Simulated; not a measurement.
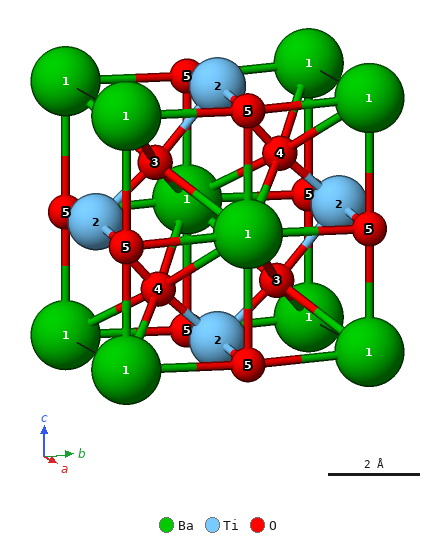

**Figure 1.** The structure (ball-and-stick view of the cell 2 times as large as that of the calculation, set on its symmetry axes, seen slightly off an axis; atoms are numbered from 1 in the order of the input). An atom can appear more than once, as a periodic image.

Run report: BaTiO₃, single-point calculation

BaTiO₃ (Amm2, 5 atoms in the cell), computed with DFT PBE+U, scalar-relativistic, plane waves, PAW, Ueff = 4 eV on Ti d, spin-polarised.

The structure derives from a Materials Project entry. Figures and captions count atoms from 1; the log counts them from 0 in places.

Input:
```yaml
crystal:
  lattice:
    - [3.98333387, 0.0, 0.0]
    - [0.0, 2.8625951084, 2.875339531]
    - [0.0, -2.8625951084, 2.875339531]
  atoms:
    - { symbol: Ba, position: [0.0, 0.00341385, 0.00341385] }
    - { symbol: Ti, position: [0.5, 0.51850382, 0.51850382], spin: 1.0 }
    - { symbol: O, position: [0.5, 0.97842567, 0.4913519] }
    - { symbol: O, position: [0.5, 0.4913519, 0.97842567] }
    - { symbol: O, position: [0.0, 0.48820476, 0.48820476] }
basis:
  ecutwfc: 420
kpoints:
  mp_grid: { grid: [4, 4, 4] }
hamiltonian:
  xc: pbe
  hubbard: { sites: [{ species: Ti, l: d, u_eff: 4.0 }] }
scf:
  occupations: { method: gaussian, width: 0.1 }
  lower_state_search: "off"
output:
  forces: true
  stress: true
  eigenvalues: true
  populations: true
magnetization:
  spin_polarized: true
```

Machine: 1 thread of Arm Neoverse V1, 24 GiB of memory available, shared host.

Launched with:
```bash
dft run input.yaml --threads 1 --pin off --max-ram 2560MiB --backend cpu --events-out ev --progress --plain --runs-dir out
```

The program's output:
```
Ba: projections on atomic orbitals take those of the free atom [Kr 4d10] 5s2 5p6 6s2, of charge +0.00 (hamiltonian.pseudopotentials.projection_atoms); the dataset's partial waves leave at most 9.7e-6 of an orbital's norm unspanned inside its sphere
Ti: projections on atomic orbitals take those of the free atom [Ne] 3s2 3p6 3d2 4s2, of charge +0.00 (hamiltonian.pseudopotentials.projection_atoms); the dataset's partial waves leave at most 4.1e-7 of an orbital's norm unspanned inside its sphere
O: projections on atomic orbitals take those of the free atom [He] 2s2 2p4, of charge +0.00 (hamiltonian.pseudopotentials.projection_atoms); the dataset's partial waves leave at most 1.9e-8 of an orbital's norm unspanned inside its sphere
Engine: dft, aarch64-unknown-linux-gnu
Pseudopotentials: kind: paw
Pseudopotential: Ba, paw, valence charge 10, recommended cutoff 420 eV (normal), Ba.paw
Pseudopotential: Ti, paw, valence charge 12, recommended cutoff 420 eV (normal), Ti.paw
Pseudopotential: O, paw, valence charge 6, recommended cutoff 420 eV (normal), O.paw
Functional definition: PBE
  parameter kappa = 0.804
  parameter beta = 0.06672455060314922
  exchange = pbe_x(kappa = kappa, mu = beta*pi^2/3)
  correlation = pbe_c(beta = beta)
Crystal: 5 atoms, lattice volume = 65.573 Å³
Basis set: ecut = 420 eV, 1301 PW (Γ), exchange–correlation on 54×60×60 points (8 copies of the dense FFT grid, shifted against one another)
Bands: 26, of which v1, the nominal top of the filled ones, is band 20 counted from 1 (19 counted from 0)
Symmetry: 4 space group operations
Space group: Amm2 (ITA 38), of the structure as read, at distance tolerance 4.0e-5 Å
Magnetic group: BNS 38.187 (UNI 285), of the structure as read, at distance tolerance 4.0e-5 Å
k-points: 21 of 64 (time reversal used)
Non-local potential: Ba, projectors of the file, l = 0: 3, l = 1: 2, l = 2: 2, l = 3: 2
Non-local potential: Ti, projectors of the file, l = 0: 3, l = 1: 2, l = 2: 3, l = 3: 1
Non-local potential: O, projectors of the file, l = 0: 2, l = 1: 2, l = 2: 1
PAW form: soft (Blöchl's): semilocal exchange-correlation on the pseudo side does not see the compensation charge
PAW one-centre angular grid: Ba, 194 points (default); XC on 64 Gauss nodes
PAW one-centre angular grid: Ti, 590 points (default); XC on 64 Gauss nodes
PAW one-centre angular grid: O, 110 points (default); XC on 64 Gauss nodes
Initial density: superposition of atomic densities (chi_scale 0.1, normalization cell, long waves kept (reshape's long-wave potential 0.00 eV rms))
Starting moments: Σ|m| = 1 μB on 1 of 5 sites
Initial wavefunctions: pseudopotential atomic-orbital guess
Functional: x = pbe(κ = 0.804, μ = 0.2195149727645171), c = pbe(β = 0.06672455060314922)
SCF iter   1: F=—  HF=-10156.460160 eV  |F-HF|=—  |Δ(HF+E_count)|=         —  Δρ=5.27e-2 (↑5.27e-2 ↓2.57e-2)  dr2=3.11e0  dr2_m=5.28e-1  M=0.000 μB ∫|m|=0.369 μB  β_m=0.30  ethr=3.10e-3  ⟨swp⟩=7.2  Hψ=5820  notcnv=0
preconditioner: auto → Resta (q_TF=auto, 2.513 Å⁻¹)  ε∞=5.1  [insulator: Δε(μ)=2.962 eV  Ē_g=12.400 eV  σ=0.100 eV  W_gap=1.00  n_scr=18 (ndim 8)  ℏωp=25.1 eV  f_vac=0.000  D(μ)=0.00/eV (n_scr^D=0)  ε∞_Penn≈5.1]
spin=Collinear: Resta preconditioning applied to the charge; magnetization (m = ρ↑ − ρ↓) channel mixes plain (no charge-response kernel on spin).
SCF iter   2: F=—  HF=-10156.147541 eV  |F-HF|=—  |Δ(HF+E_count)|=   3.13e-1  Δρ=3.35e-2 (↑3.35e-2 ↓2.15e-2)  dr2=1.21e0  dr2_m=2.61e-1  M=0.000 μB ∫|m|=0.359 μB  β_m=0.30  ethr=3.10e-3  ⟨swp⟩=3.0  Hψ=1890  notcnv=0  defer=76
SCF iter   3: F=—  HF=-10156.015440 eV  |F-HF|=—  |Δ(HF+E_count)|=   1.32e-1  Δρ=1.98e-2 (↑1.41e-2 ↓1.98e-2)  dr2=1.98e-1  dr2_m=1.26e-1  M=0.000 μB ∫|m|=0.361 μB  β_m=0.30  ethr=3.03e-3  ⟨swp⟩=3.5  Hψ=2254  notcnv=0  defer=77
SCF iter   4: F=—  HF=-10156.047542 eV  |F-HF|=—  |Δ(HF+E_count)|=   3.21e-2  Δρ=1.34e-2 (↑1.34e-2 ↓1.14e-2)  dr2=7.40e-2  dr2_m=7.77e-2  M=0.000 μB ∫|m|=0.283 μB  β_m=0.30  ethr=4.95e-4  ⟨swp⟩=2.7  Hψ=2119  notcnv=0  defer=76
SCF iter   5: F=—  HF=-10156.091230 eV  |F-HF|=—  |Δ(HF+E_count)|=   4.37e-2  Δρ=1.39e-2 (↑4.68e-3 ↓1.39e-2)  dr2=1.26e-1  dr2_m=3.99e-2  M=0.000 μB ∫|m|=0.268 μB  β_m=0.30  ethr=1.85e-4  ⟨swp⟩=2.7  Hψ=2094  notcnv=0  defer=74
SCF iter   6: F=—  HF=-10156.088605 eV  |F-HF|=—  |Δ(HF+E_count)|=   2.63e-3  Δρ=7.81e-3 (↑7.81e-3 ↓5.85e-3)  dr2=3.38e-3  dr2_m=2.76e-2  M=0.000 μB ∫|m|=0.207 μB  β_m=0.30  ethr=1.85e-4  ⟨swp⟩=2.3  Hψ=2183  notcnv=0  defer=71
SCF iter   7: F=—  HF=-10156.098489 eV  |F-HF|=—  |Δ(HF+E_count)|=   9.88e-3  Δρ=5.95e-3 (↑4.61e-3 ↓5.95e-3)  dr2=2.45e-3  dr2_m=1.65e-2  M=0.000 μB ∫|m|=0.178 μB  β_m=0.30  ethr=8.45e-6  ⟨swp⟩=2.3  Hψ=2143  notcnv=0  defer=70
Mixer restart at iter 7: flushing history
spin-set hold released at iteration 7 (site moments contracting): the magnetisation degrees of freedom join the quasi-Newton model from the next iteration; the mixer history was flushed
SCF iter   8: F=—  HF=-10156.104496 eV  |F-HF|=—  |Δ(HF+E_count)|=   6.01e-3  Δρ=4.36e-3 (↑4.08e-3 ↓4.36e-3)  dr2=3.31e-4  dr2_m=1.06e-2  M=0.000 μB ∫|m|=0.149 μB  β_m=0.65  ethr=6.13e-6  ⟨swp⟩=2.0  Hψ=1311  notcnv=0  defer=70
SCF iter   9: F=—  HF=-10156.116464 eV  |F-HF|=—  |Δ(HF+E_count)|=   1.20e-2  Δρ=2.75e-3 (↑5.25e-4 ↓2.75e-3)  dr2=6.53e-3  dr2_m=8.09e-4  M=0.000 μB ∫|m|=0.052 μB  β_m=0.57  ethr=8.27e-7  ⟨swp⟩=2.5  Hψ=2184  notcnv=0  defer=70
SCF iter  10: F=—  HF=-10156.115974 eV  |F-HF|=—  |Δ(HF+E_count)|=   4.90e-4  Δρ=7.85e-4 (↑7.85e-4 ↓5.85e-4)  dr2=5.79e-5  dr2_m=2.77e-4  M=0.000 μB ∫|m|=0.024 μB  β_m=0.78  ethr=8.27e-7  ⟨swp⟩=2.4  Hψ=2026  notcnv=0  defer=70
SCF iter  11: F=—  HF=-10156.116188 eV  |F-HF|=—  |Δ(HF+E_count)|=   2.14e-4  Δρ=1.61e-4 (↑1.19e-4 ↓1.61e-4)  dr2=3.85e-6  dr2_m=1.09e-5  M=0.000 μB ∫|m|=0.006 μB  β_m=0.89  ethr=1.45e-7  ⟨swp⟩=2.3  Hψ=1933  notcnv=0  defer=70
SCF iter  12: F=—  HF=-10156.116198 eV  |F-HF|=—  |Δ(HF+E_count)|=   1.03e-5  Δρ=4.59e-5 (↑4.59e-5 ↓3.93e-5)  dr2=3.53e-6  dr2_m=1.00e-7  M=0.000 μB ∫|m|=0.000 μB  β_m=0.74  ethr=9.63e-9  ⟨swp⟩=2.6  Hψ=1965  notcnv=0  defer=70
SCF iter  13: F=—  HF=-10156.116197 eV  |F-HF|=—  |Δ(HF+E_count)|=   7.46e-7  Δρ=1.45e-5 (↑1.17e-5 ↓1.45e-5)  dr2=3.03e-7  dr2_m=2.26e-8  M=0.000 μB ∫|m|=0.000 μB  β_m=0.71  ethr=8.82e-9  ⟨swp⟩=2.0  Hψ=1620  notcnv=0  defer=70
iter 14 did not close the SCF: its close was put off for a magnetic moment that had not settled (scf_convergence_deferred on its scf_iter line)
SCF iter  14: F=-10156.116197 eV  HF=-10156.116197 eV  |F-HF|=7.89e-9  |Δ(HF+E_count)|=   1.08e-8  Δρ=5.62e-6 (↑3.83e-6 ↓5.62e-6)  dr2=3.01e-8  dr2_m=6.49e-9  M=0.000 μB ∫|m|=0.000 μB  β_m=0.81  ethr=2.50e-10  ⟨swp⟩=11.0  Hψ=5624  notcnv=0
iter 15 did not close the SCF: its close was put off for a magnetic moment that had not settled (scf_convergence_deferred on its scf_iter line)
SCF iter  15: F=-10156.116197 eV  HF=-10156.116197 eV  |F-HF|=1.98e-10  |Δ(HF+E_count)|=   1.19e-8  Δρ=6.96e-7 (↑6.18e-7 ↓6.96e-7)  dr2=4.32e-10  dr2_m=1.42e-10  M=0.000 μB ∫|m|=0.000 μB  β_m=0.91  ethr=7.53e-11  ⟨swp⟩=1.8  Hψ=3134  notcnv=0
SCF iter  16: F=-10156.116197 eV  HF=-10156.116197 eV  |F-HF|=2.00e-11  |Δ(HF+E_count)|=  4.62e-10  Δρ=1.67e-7 (↑1.67e-7 ↓1.31e-7)  dr2=3.99e-11  dr2_m=4.23e-12  M=0.000 μB ∫|m|=0.000 μB  ethr=1.08e-12  ⟨swp⟩=1.1  Hψ=3079  notcnv=0
WARN: the starting moments were not kept: the SCF closed with an absolute magnetisation of 2.2e-6 μB, where they sum to 1 μB in size (1 site). That is at most 0.1 of that sum. Measured as dr2_m measures the in/out step, that magnetisation stands 1.1e-12 eV from none, at or under the dr2_threshold of 1.0e-7 eV: it is no larger than a step whose dr2_m would equal this threshold. The system may hold no moment; this SCF shows only that its start led to no more than that. To try another start: raise the starting moments (crystal.atoms[].spin, magnetization.per_species, magnetization.initial_magnetization, or on a non-collinear deck that types none of these the spinor_matrix: blocks that start its atoms; where the total moment is fixed, keep their sum and leave initial_magnetization as it is; typed ones take the place of any that the run laid by itself, positive ones on a crystal's lanthanoids without a Hubbard term where scf.initial_density.shell_occupations: [] is typed) or, if the notice of its spin-set hold's release reads "site moments contracting" or "site moments show no strong build", lengthen the hold (scf.mixing.spin_hold: { on: { confirm: 4 } }). Each may lead to a state that holds a moment. A second SCF, from the converged charge density, with the starting moments and any scf.initial_density.shell_occupations laid on it anew, would have followed, and was not run: the deck does not ask for one (magnetization.retry_lost_moments is false, the default). To let it run, set magnetization.retry_lost_moments: true and run the deck again, where that key's refused combinations let it; where memory then withholds it, that run's warning says so.
SCF 1 converged in 16 iterations: F = -10156.116197 eV  dr2 = 3.99e-11
  greatest PAW one-centre occupation: 0.999 electrons in one spin orbital (limit 2), on the Ti atom at site 1 (counted from 0), in its partial waves of l = 0
```

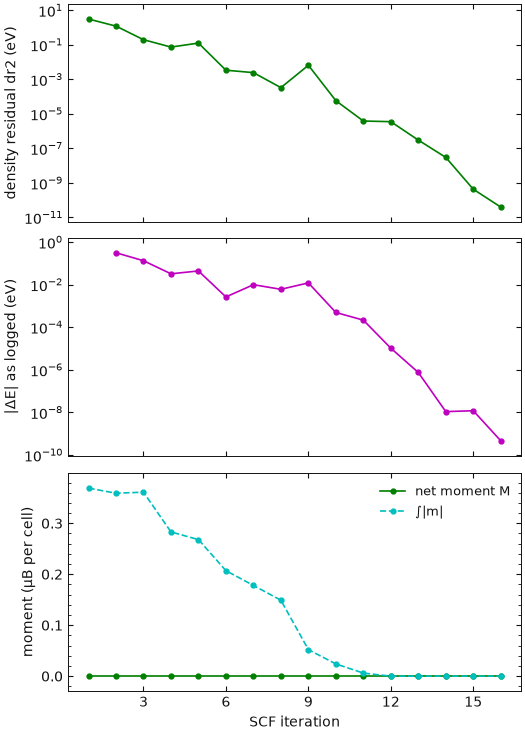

**Figure 2.** Convergence of the self-consistent field: density residual dr2, size of the energy change and magnetic moment against the SCF iteration. The residual comes down, with one marked jump up, by a factor of about 20, at step 9. The net moment stays at 0.0 μB per cell, and ∫|m| falls to zero.

```
SCF converged after 16 iterations
Magnetization: 0.0000 μB (20.0000 up, 20.0000 down)
Absolute magnetization: 0.0000 μB (∫|ρ↑−ρ↓|, with the PAW one-centre terms)
Spin contamination: 0.0000 ħ² per cell (⟨S²⟩ above its minimum at these occupations)
Per-site moments (μB) at R_I (Å): [(1.712081818239666e-8, 1.1499992359287823), (2.513638100569946e-7, 0.770888620129671), (-2.9244406742499484e-7, 0.770888620129671), (-2.924440674082325e-7, 0.770888620129671), (9.203513506793195e-8, 0.824700554887926)]
Free energy (F): -10156.116197 eV
Harris-Foulkes:  -10156.116197 eV  (|F-HF|=2.00e-11)
Internal energy: -10156.116197 eV  (E = F + TS)
E sigma→0 (E₀):  -10156.116197 eV
Fermi energy:    11.472778 eV
--- Per-component energies (eV) ---
  E_band       = -154.334147
  E_kinetic    = 969.612374
  E_local      = -2138.385888  (includes V_loc(G=0)·N_el)
  E_nonlocal   = 202.321464
  E_hartree    = 832.008980
  E_xc         = -491.577222
  E_vxc        = -546.229757  (∫ρ·V_xc dr)
  E_hubbard    = 3.390142  (on-site DFT+U / exact-exchange correction)
  E_vhub       = 2.359976  (the Hubbard potential's part of the band-sum identity)
  E_paw        = -6743.974835  (= ΣΔE_a)
  E_vpaw       = -308.037837  (= ΣTr[D̂ρ^β])
  E_aug_tail   = 0.007422  (compensation charges beyond the density's cutoff)
  E_ewald      = -2789.518635
  E_smearing   = -0.000000  (= −TS)
  E_closure    = -0.000000  (closes the sum)
  Σ components = -10156.116197   (vs F -10156.116197, Δ=0.00e0)
--- Forces (eV/Å), atoms counted from 1 ---
  atom   1  Ba    -0.00000000     0.00000000     0.06656220
  atom   2  Ti    -0.00000000     0.00000000    -0.21080760
  atom   3  O     -0.00000000     0.15965682     0.09680623
  atom   4  O     -0.00000000    -0.15965682     0.09680623
  atom   5  O     -0.00000000     0.00000000    -0.04936224
  max |Σ_I F_I| component: 4.83e-6 eV/Å
--- Stress (GPa, compression-positive) ---
        2.585884       0.000000       0.000000
        0.000000       2.796336      -0.000000
        0.000000      -0.000000       2.726426
  P = ⅓ Tr σ = 2.7029 GPa (27.029 kbar)
--- Band table (eV; the first three rows and the last of 42) ---
  k-point 0 ↑: bands = ["-47.3049", "-23.5246", "-23.5159", "-23.4709", "-14.6273", "-6.6838", "-5.9385", "-5.8774", "0.1725", "0.1730", "0.2105", "7.7719", "7.7842", "7.8224", "8.8147", "8.8673", "9.0292", "9.6904", "9.7039", "9.7353", "12.7772", "12.9438", "12.9849", "14.2482", "14.3058", "15.1303"]
  k-point 1 ↑: bands = ["-47.3044", "-23.5397", "-23.5185", "-23.4702", "-14.5767", "-6.7274", "-5.9148", "-5.8664", "0.2504", "0.2916", "0.3753", "6.9650", "7.6291", "7.6676", "8.3819", "8.5657", "8.7132", "8.9483", "9.4623", "9.5541", "12.8930", "13.4653", "13.5094", "14.2739", "15.3122", "16.0588"]
  k-point 2 ↑: bands = ["-47.3035", "-23.5581", "-23.5182", "-23.4694", "-14.5248", "-6.8381", "-5.8668", "-5.7969", "0.3322", "0.3767", "0.5739", "6.2396", "7.4018", "7.4213", "8.0486", "8.3476", "8.4374", "8.5606", "9.2343", "9.3515", "12.9449", "14.0720", "14.0819", "14.2626", "15.9544", "17.0884"]
  k-point 20 ↓: bands = ["-47.3028", "-23.5570", "-23.5486", "-23.5128", "-14.3877", "-5.8627", "-5.8517", "-5.7403", "-0.4977", "-0.4124", "-0.4055", "5.6556", "6.5106", "6.5227", "7.8875", "7.9198", "7.9377", "9.9932", "10.1488", "10.1684", "14.5228", "14.5396", "14.6458", "16.5417", "16.7038", "16.8025"]
Occupation matrices written to [file]
--- Löwdin populations: 5 sites ---
  site symbol       q [e]    m [muB]
     0     Ba      8.2326     0.0000
     1     Ti     10.6392     0.0000
     2      O      6.9116    -0.0000
     3      O      6.9116    -0.0000
     4      O      6.9307     0.0000
  spilling = 0.009356 (of n_electrons = 40.000000)
```

File populations.tsv:
```
# site	symbol	l	j	q_up	q_dn
# orbitals = lowdin
# n_electrons = 40.000000
# spilling = 0.009356
# projection_atom_Ba: [Kr 4d10] 5s2 5p6 6s2
# projection_atom_Ti: [Ne] 3s2 3p6 3d2 4s2
# projection_atom_O: [He] 2s2 2p4
0	Ba	0_5S	-	0.964878	0.964878
0	Ba	0_6S	-	0.175967	0.175967
0	Ba	1_5P	-	2.975453	2.975453
1	Ti	0_3S	-	0.956960	0.956960
1	Ti	0_4S	-	0.252718	0.252718
1	Ti	1_3P	-	2.992410	2.992410
1	Ti	2_3D	-	1.117512	1.117511
2	O	0_2S	-	0.902011	0.902011
2	O	1_2P	-	2.553801	2.553802
3	O	0_2S	-	0.902011	0.902011
3	O	1_2P	-	2.553801	2.553802
4	O	0_2S	-	0.900023	0.900023
4	O	1_2P	-	2.565339	2.565339
```

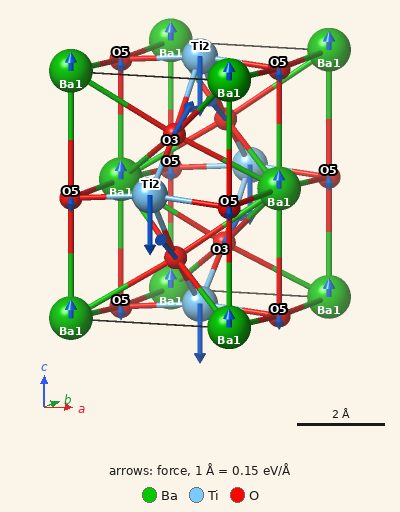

**Figure 3.** Forces on the atoms as blue arrows (ball-and-stick view of the cell 2 times as large as that of the calculation, set on its symmetry axes, seen slightly off an axis; atoms are numbered from 1 in the order of the input). The largest act on Ti2 (0.21 eV/Å); O3, O4 (0.19 eV/Å); Ba1 (0.07 eV/Å). The geometry is not a stationary point of this energy.

Results in brief:

```tsv
quantity	value
outcome	converged
space group (tolerance 0.01 Å)	Amm2 (38)
electrons treated	40
free energy	−10156.1162 eV
Fermi energy	11.473 eV
gap on the k-point mesh	2.61 eV
net moment of the cell	0.00 μB
integrated absolute moment	0.00 μB
pressure	2.70 GPa
largest force (length of the vector)	0.211 eV/Å
wall time	18 s
peak memory	0.38 GiB
```

Notes:

The electronic state found may not be the lowest one. The program warns: some starting moments were not kept.
